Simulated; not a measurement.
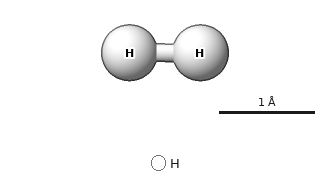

The structure as given in the input (ball-and-stick view, seen on its broad side). Bond lengths as drawn: H–H 0.75 Å.

**Run report: H2, geometry relaxation**

The run: geometry relaxation of H2. Method and program: RKS PBE0-D4/def2-TZVP.

Input file:
```yaml
crystal:
  periodic: [false, false, false]
  atoms:
    - {symbol: H, position_ang: [2.714406, 0.990959, 1.258812]}
    - {symbol: H, position_ang: [2.700327, 0.513585, 0.684255]}
basis:
  gaussian: {orbitals: def2-TZVP}
hamiltonian: {xc: pbe0, dispersion: d4}
relax: {f_tol: 0.005, max_steps: 200}
```

Machine: 8 threads of Arm Neoverse V2, 23 GiB of memory available, shared host.

Launch command:
```bash
dft run in.yaml --threads 8 --pin off --events-out ev --progress --plain --max-ram 19148MiB
```

Log:
```
Functional definition: PBE0
  name "PBE0"
  cite "Adamo & Barone, J. Chem. Phys. 110, 6158 (1999) doi:10.1063/1.478522"
  cite "Perdew, Burke & Ernzerhof, Phys. Rev. Lett. 77, 3865 (1996) doi:10.1103/PhysRevLett.77.3865"
  parent pbe
  parameter a = 0.25
  parameter kappa = 0.804
  parameter beta = 0.06672455060314922
  exchange = (1 - a)*pbe_x(kappa = kappa, mu = beta*pi^2/3) + a*exact_x
  correlation = pbe_c(beta = beta)
88 factors; their error is unknown
mean field evaluation 1: about -31.7046 eV, gradient 5.0e0 eV
mean field evaluation 2: about -31.7888 eV, gradient 7.3e-1 eV
mean field evaluation 4: about -31.7886 eV, gradient 6.0e-2 eV
mean field evaluation 8: about -31.7886 eV, gradient 1.7e-5 eV
mean field -31.78863400 eV, -1.1682107524 hartree, gradient 1.7e-5 eV, S^2 0.000000; 0 other end points of the search recorded, 0 dependent functions left out
the calculation of the forces begins
reference -31.78864987 eV, -1.1682113356 hartree; 1, 1 occupied and 11, 11 virtual orbitals, 88 factors
relax step   1: F+E_penalty+E_count = -31.79024088 eV  Δ(F+E_penalty+E_count) = +0.000e0 eV  max|allowed force component| = 2.799e-2 eV/Å  Δτ_max = 0.0000 Å  (15 SCF iters, accepted)
these checks for a lower state are left out or cut short: starts, cluster_reference, orbital_swaps, neighbouring_geometries, increment
88 factors; their error is unknown
mean field -31.78865274 eV, -1.1682114411 hartree, gradient 7.1e-5 eV, S^2 0.000000; 0 other end points of the search recorded, 0 dependent functions left out
the calculation of the forces begins
reference -31.78866860 eV, -1.1682120240 hartree; 1, 1 occupied and 11, 11 virtual orbitals, 88 factors
relax step   2: F+E_penalty+E_count = -31.79025929 eV  Δ(F+E_penalty+E_count) = -1.841e-5 eV  max|allowed force component| = 6.907e-4 eV/Å  Δτ_max = 0.0005 Å  (12 SCF iters, accepted)
88 factors; their error is unknown
mean field evaluation 16: about -31.7887 eV, gradient 7.1e-5 eV
mean field -31.78865274 eV, -1.1682114411 hartree, gradient 7.1e-5 eV, S^2 0.000000; 1 other end points of the search recorded, 0 dependent functions left out
the calculation of the forces begins
reference -31.78866860 eV, -1.1682120240 hartree; 1, 1 occupied and 11, 11 virtual orbitals, 88 factors
Total energy: -31.79027515 eV, -1.1682710635 hartree
Atom 0 at     2.714397     0.990644     1.258433 Å, force    -0.000017    -0.000574    -0.000691 eV/Å
Atom 1 at     2.700336     0.513900     0.684634 Å, force     0.000017     0.000574     0.000691 eV/Å
Dipole moment:     0.000000    -0.000000    -0.000000 e Å
```

Trajectory as extended XYZ (Å, eV, eV/Å), 2 frames, from step=1 to step=2:
```
2
Properties=species:S:1:pos:R:3:forces:R:3 step=1 energy=-31.79024
H     2.7144    0.9910    1.2588   -0.0007  -0.0233  -0.0280
H     2.7003    0.5136    0.6843    0.0007   0.0233   0.0280
2
Properties=species:S:1:pos:R:3:forces:R:3 step=2 energy=-31.79026
H     2.7144    0.9906    1.2584    0.0000  -0.0006  -0.0007
H     2.7003    0.5139    0.6846    0.0000   0.0006   0.0007
```

Key numbers:

- outcome: converged
- total energy: −31.7903 eV
- mean-field energy: −31.7887 eV
- dispersion energy: −0.0016 eV
- SCF solution under orbital rotations: stable
- largest force (length of the vector) at the end: 0.001 eV/Å
- dipole moment: 0.00 D
- peak memory: 0.58 GiB

Timing: the PBE0-D4/def2-TZVP relaxation behind this (2 atoms in its input) took 0.1 s (wall time) on 8 threads of Arm Neoverse V2. The machine was shared with other jobs. The program was a development build.
